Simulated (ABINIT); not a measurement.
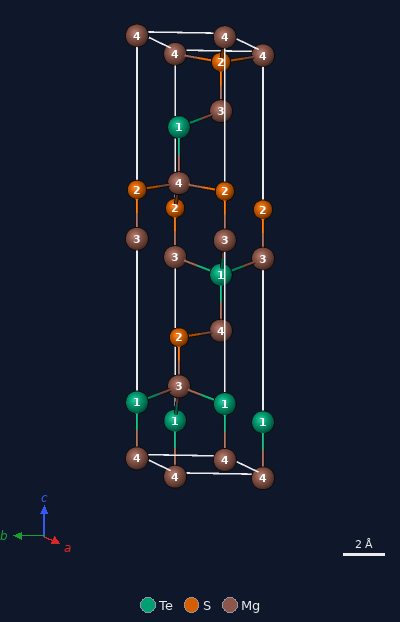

Fig. 1: The structure as given in the input (ball-and-stick view of the cell 3 times as large as that of the calculation, set on its symmetry axes, seen at an oblique angle; atoms are numbered from 1 in the order of the input). An atom can appear more than once, as a periodic image. Near neighbours in the periodic cell (some may lie outside the picture): Te has 4 Mg at 2.74 to 2.81 Å; S has 4 Mg at 2.47 to 2.58 Å; Mg has 1 S at 2.47 Å and 3 Te at 2.74 Å; Mg has 3 S at 2.58 Å and 1 Te at 2.81 Å.

Effective mass calculation of Mg₂TeS (part 1 of 3)

The run: effective mass calculation of Mg₂TeS (4 atoms in the cell). Method and program: Kohn-Sham DFT of a periodic cell, LDA, HGH LDA, no spin polarisation (ABINIT 10.8.3).

The structure derives from a Materials Project entry.

Input
```
ndtset 3

pp_dirpath "./"
pseudos "Te.hgh, S.hgh, Mg.hgh"

acell 14.1840902807 14.1840902807 14.1840902806
rprim
     0.2870769388     0.1657439479     0.9434594718
    -0.2870769388     0.1657439479     0.9434594718
     0.0000000000    -0.3314878958     0.9434594718
ntypat 3
znucl 52 16 12
natom 4
typat 1 2 3 3
xred
   0.8769030000   0.8769030000   0.8769030000
   0.3738790000   0.3738790000   0.3738790000
   0.4899450000   0.4899450000   0.4899450000
   0.0092756700   0.0092756700   0.0092756700

ecut 28.0

ixc 7

occopt 1

nstep 80
diemac 1.0

iomode 3
prteig 0
prtebands 0

kptopt1 1
ngkpt1 4 4 4
nshiftk1 1
shiftk1 0.0 0.0 0.0
nband1 8
tolvrs1 1.0e-14
prtden1 1
prtwf1 0

kptopt2 0
nkpt2 1
kpt2
  0.0 0.0 0.0
istwfk2 1*1
nband2 14
getden2 1
kptopt3 0
nkpt3 1
kpt3
  0.0 0.0 0.0
istwfk3 1*1
nband3 14
getden3 1

iscf2 -2
nbdbuf2 2
tolwfr2 1.0e-20
nstep2 200

iscf3 -3
getwfk3 2
rfelfd3 2
rfdir3 1 1 1
nqpt3 1
qpt3 0.0 0.0 0.0
tolwfr3 1.0e-20
nbdbuf3 2
nstep3 200
efmas3 1
efmas_bands3 7 9
efmas_calc_dirs3 1
efmas_n_dirs3 5
efmas_dirs3
  1 0 0
  0 1 0
  0 0 1
  1 1 0
  1 1 1
efmas_ntheta3 100
prtwf3 0
prtden3 0
prtpot3 0
```

Launched with:
```bash
abinit run.abi > log 2>&1
```

The program's output
```
.Version 10.8.3 of ABINIT
 DATASET    1 : space group R3 m (#160); Bravais hR (rhombohedral)
================================================================================
 Values of the parameters that define the memory need for DATASET  1.
     intxc =       0    ionmov =       0      iscf =       7    lmnmax =       6
     lnmax =       6     mgfft =      72  mpssoang =       3    mqgrid =    3001
     natom =       4  nloc_mem =       1    nspden =       1   nspinor =       1
    nsppol =       1      nsym =       6    n1xccc =       0    ntypat =       3
    occopt =       1   xclevel =       1
       mpw =        5445          nfft =      373248          nkpt =          13
================================================================================
================================================================================

 DATASET    2 : space group R3 m (#160); Bravais hR (rhombohedral)
================================================================================
 Values of the parameters that define the memory need for DATASET  2.
     intxc =       0    ionmov =       0      iscf =      -2    lmnmax =       6
     lnmax =       6     mgfft =      72  mpssoang =       3    mqgrid =    3001
     natom =       4  nloc_mem =       1    nspden =       1   nspinor =       1
    nsppol =       1      nsym =       6    n1xccc =       0    ntypat =       3
    occopt =       1   xclevel =       1
       mpw =        5461          nfft =      373248          nkpt =           1
================================================================================
================================================================================

 DATASET    3 : space group R3 m (#160); Bravais hR (rhombohedral)
================================================================================
 Values of the parameters that define the memory need for DATASET  3 (RF).
     intxc =       0      iscf =      -3    lmnmax =      14     lnmax =       6
     mgfft =      72  mpssoang =       3    mqgrid =    3001     natom =       4
  nloc_mem =       1    nspden =       1   nspinor =       1    nsppol =       1
      nsym =       6    n1xccc =       0    ntypat =       3    occopt =       1
   xclevel =       1
      nfft =      373248          nkpt =           1
================================================================================
================================================================================

--------------------------------------------------------------------------------
------------- Echo of variables that govern the present computation ------------
--------------------------------------------------------------------------------
 -outvars: echo values of preprocessed input variables --------
            acell      1.4184090281E+01  1.4184090281E+01  1.4184090281E+01 Bohr
              amu      1.27600000E+02  3.20660000E+01  2.43050000E+01
           diemac      1.00000000E+00
             ecut      2.80000000E+01 Hartree
           getden1          0
           getden2          1
           getden3          1
           getwfk1          0
           getwfk2          0
           getwfk3          2
             iscf1          7
             iscf2         -2
             iscf3         -3
              ixc           7
           jdtset        1    2    3
           kptopt1          1
           kptopt2          0
           kptopt3          0
         kptrlatt        4    0    0      0    4    0      0    0    4
          kptrlen1     3.25754017E+01
          kptrlen2     3.00000000E+01
          kptrlen3     3.00000000E+01
            natom           4
            nband1          8
            nband2         14
            nband3         14
           nbdbuf1          0
           nbdbuf2          2
           nbdbuf3          2
           ndtset           3
            ngfft          72      72      72
             nkpt1         13
             nkpt2          1
             nkpt3          1
             nqpt1          0
             nqpt2          0
             nqpt3          1
            nstep1         80
            nstep2        200
            nstep3        200
             nsym           6
           ntypat           3
        optdriver1          0
        optdriver2          0
        optdriver3          1
           prtden1          1
           prtden2          1
           prtden3          0
        prtebands           0
           prteig           0
            prtwf1          0
            prtwf2          1
            prtwf3          0
           rfelfd1          0
           rfelfd2          0
           rfelfd3          2
            rprim      2.8707693880E-01  1.6574394790E-01  9.4345947180E-01
                      -2.8707693880E-01  1.6574394790E-01  9.4345947180E-01
                       0.0000000000E+00 -3.3148789580E-01  9.4345947180E-01
           shiftk1     0.00000000E+00  0.00000000E+00  0.00000000E+00
           shiftk2     5.00000000E-01  5.00000000E-01  5.00000000E-01
           shiftk3     5.00000000E-01  5.00000000E-01  5.00000000E-01
          spgroup         160
           tolvrs1     1.00000000E-14
           tolvrs2     0.00000000E+00
           tolvrs3     0.00000000E+00
           tolwfr1     0.00000000E+00
           tolwfr2     1.00000000E-20
           tolwfr3     1.00000000E-20
            typat      1  2  3  3
           useylm1          0
           useylm2          0
           useylm3          1
           xangst     -7.0483002143E-17  1.5382730048E-11  1.8629391904E+01
                       1.1605587452E-17  6.5587517289E-12  7.9428835525E+00
                       1.2282964099E-17  8.5945676389E-12  1.0408651147E+01
                      -2.2561619141E-19  1.6271778679E-13  1.9705724762E-01
            xcart     -1.3319357058E-16  2.9069146859E-11  3.5204448592E+01
                       2.1931381815E-17  1.2394244495E-11  1.5009874564E+01
                       2.3211438162E-17  1.6241379008E-11  1.9669500008E+01
                      -4.2635281133E-19  3.0749205285E-13  3.7238422912E-01
             xred      8.7690300000E-01  8.7690300000E-01  8.7690300000E-01
                       3.7387900000E-01  3.7387900000E-01  3.7387900000E-01
                       4.8994500000E-01  4.8994500000E-01  4.8994500000E-01
                       9.2756700000E-03  9.2756700000E-03  9.2756700000E-03
            znucl       52.00000   16.00000   12.00000

================================================================================

 chkinp: Checking input parameters for consistency, jdtset=   1.

 chkinp: Checking input parameters for consistency, jdtset=   2.

 chkinp: Checking input parameters for consistency, jdtset=   3.

================================================================================
== DATASET  1 ==================================================================

--- !DatasetInfo
iteration_state: {dtset: 1, }
dimensions: {natom: 4, nkpt: 13, mband: 8, nsppol: 1, nspinor: 1, nspden: 1, mpw: 5445, }
cutoff_energies: {ecut:  28.0, pawecutdg:  -1.0, }
electrons: {nelect:   1.60000000E+01, charge:   0.00000000E+00, occopt:   1.00000000E+00, tsmear:   1.00000000E-02, }
meta: {optdriver: 0, ionmov: 0, optcell: 0, iscf: 7, paral_kgb: 0, }
...

 Exchange-correlation functional for the present dataset will be:
  LDA: Perdew-Wang 92 LSD fit to Ceperley-Alder data - ixc=7
  J.P.Perdew and Y.Wang, PRB 45, 13244 (1992)

 Real(R)+Recip(G) space primitive vectors, cartesian coordinates (Bohr,Bohr^-1):
 R(1)=  4.0719252  2.3509271 13.3821143  G(1)=  0.1227920  0.0708940  0.0249089
 R(2)= -4.0719252  2.3509271 13.3821143  G(2)= -0.1227920  0.0708940  0.0249089
 R(3)=  0.0000000 -4.7018542 13.3821143  G(3)=  0.0000000 -0.1417880  0.0249089
 Unit cell volume ucvol=  7.6862578E+02 bohr^3
 Angles (23,13,12)=  3.33660746E+01  3.33660746E+01  3.33660746E+01 degrees

 getcut: wavevector=  0.0000  0.0000  0.0000  ngfft=  72  72  72
         ecut(hartree)=     28.000   => boxcut(ratio)=   2.13103

--- Pseudopotential description ------------------------------------------------
- pspini: atom type   1  psp file is ./Te.hgh
  52.00000   6.00000     10605                znucl, zion, pspdat
    3    1    2    0      2001   0.00000      pspcod,pspxc,lmax,lloc,mmax,r2well

 pspatm : COMMENT -
  the projectors are not normalized,
  so that the KB energies are not consistent with
  definition in PRB44, 8503 (1991).
  However, this does not influence the results obtained hereafter.

- pspini: atom type   2  psp file is ./S.hgh
  16.00000   6.00000     10605                znucl, zion, pspdat
    3    1    1    0      2001   0.00000      pspcod,pspxc,lmax,lloc,mmax,r2well

 pspatm : COMMENT -
  the projectors are not normalized,
  so that the KB energies are not consistent with
  definition in PRB44, 8503 (1991).
  However, this does not influence the results obtained hereafter.

- pspini: atom type   3  psp file is ./Mg.hgh
  12.00000   2.00000     10605                znucl, zion, pspdat
    3    1    1    0      2001   0.00000      pspcod,pspxc,lmax,lloc,mmax,r2well

 pspatm : COMMENT -
  the projectors are not normalized,
  so that the KB energies are not consistent with
  definition in PRB44, 8503 (1991).
  However, this does not influence the results obtained hereafter.

   4.04241798E+02                                ecore*ucvol(ha*bohr**3)
--------------------------------------------------------------------------------

================================================================================

--- !BeginCycle
iteration_state: {dtset: 1, }
solver: {iscf: 7, nstep: 80, nline: 4, wfoptalg: 0, }
tolerances: {tolvrs: 1.00E-14, }
...

     iter   Etot(hartree)      deltaE(h)  residm     vres2
 ETOT  1  -20.289541511964    -2.029E+01 7.963E-02 2.359E+03
 ETOT  2  -20.108101900208     1.814E-01 1.899E-03 9.681E+03
 ETOT  3  -20.434498819430    -3.264E-01 2.687E-03 7.140E+01
 ETOT  4  -20.437805009740    -3.306E-03 5.786E-05 5.630E+01
 ETOT  5  -20.438712686010    -9.077E-04 1.299E-05 1.540E+00
 ETOT  6  -20.438771744949    -5.906E-05 7.148E-07 1.446E-01
 ETOT  7  -20.438774754223    -3.009E-06 8.498E-08 3.605E-03
 ETOT  8  -20.438774841173    -8.695E-08 2.610E-09 2.235E-04
 ETOT  9  -20.438774847288    -6.114E-09 1.365E-10 1.233E-05
 ETOT 10  -20.438774847646    -3.583E-10 9.760E-12 2.357E-07
 ETOT 11  -20.438774847658    -1.215E-11 2.074E-12 9.120E-09
 ETOT 12  -20.438774847659    -5.578E-13 1.071E-13 1.804E-10
 ETOT 13  -20.438774847659    -4.121E-13 1.299E-14 1.967E-12
 ETOT 14  -20.438774847660    -6.573E-13 1.345E-15 7.185E-14
 ETOT 15  -20.438774847659     2.700E-13 2.005E-16 1.334E-15

 At SCF step   15       vres2   =  1.33E-15 < tolvrs=  1.00E-14 =>converged.

 Cartesian components of stress tensor (hartree/bohr^3)
  sigma(1 1)=  9.94204923E-05  sigma(3 2)= -1.12808057E-14
  sigma(2 2)=  9.94204922E-05  sigma(3 1)=  0.00000000E+00
  sigma(3 3)=  1.10702899E-04  sigma(2 1)=  0.00000000E+00

--- !ResultsGS
iteration_state: {dtset: 1, }
comment   : Summary of ground state results
lattice_vectors:
- [  4.0719252,   2.3509271,  13.3821143, ]
- [ -4.0719252,   2.3509271,  13.3821143, ]
- [  0.0000000,  -4.7018542,  13.3821143, ]
lattice_lengths: [  14.18409,   14.18409,   14.18409, ]
lattice_angles: [ 33.366,  33.366,  33.366, ] # degrees, (23, 13, 12)
lattice_volume:   7.6862578E+02
convergence: {deltae:  2.700E-13, res2:  1.334E-15, residm:  2.005E-16, diffor: null, }
etotal    :  -2.04387748E+01
entropy   :   0.00000000E+00
fermie    :   6.62272823E-02
cartesian_stress_tensor: # hartree/bohr^3
- [  9.94204923E-05,   0.00000000E+00,   0.00000000E+00, ]
- [  0.00000000E+00,   9.94204922E-05,  -1.12808057E-14, ]
- [  0.00000000E+00,  -1.12808057E-14,   1.10702899E-04, ]
pressure_GPa:  -3.0357E+00
xred      :
- [  8.7690E-01,   8.7690E-01,   8.7690E-01, Te]
- [  3.7388E-01,   3.7388E-01,   3.7388E-01,  S]
- [  4.8994E-01,   4.8994E-01,   4.8994E-01, Mg]
- [  9.2757E-03,   9.2757E-03,   9.2757E-03, Mg]
cartesian_forces: # hartree/bohr
- [ -3.24288944E-19,   1.58771881E-14,  -1.18692574E-03, ]
- [  4.46527124E-20,  -2.31426076E-14,   1.73003682E-03, ]
- [  5.93788246E-20,  -8.38267719E-17,   6.27667279E-06, ]
- [  2.20257407E-19,   7.34924623E-15,  -5.49387751E-04, ]
force_length_stats: {min:   6.27667279E-06, max:   1.73003682E-03, mean:   8.68156747E-04, }
...

 Integrated electronic density in atomic spheres:
 ------------------------------------------------
 Atom  Sphere_radius  Integrated_density
    1        2.00000          2.22110929
    2        2.00000          3.90467254
    3        2.00000          0.35077765
    4        2.00000          0.29265427
================================================================================

 ----iterations are completed or convergence reached----
```

The ABINIT run behind this (4 atoms in its input) took 2.9 min of wall time on one thread of Intel Xeon Platinum 8488C (Sapphire Rapids). The host was shared, so the time is rough.
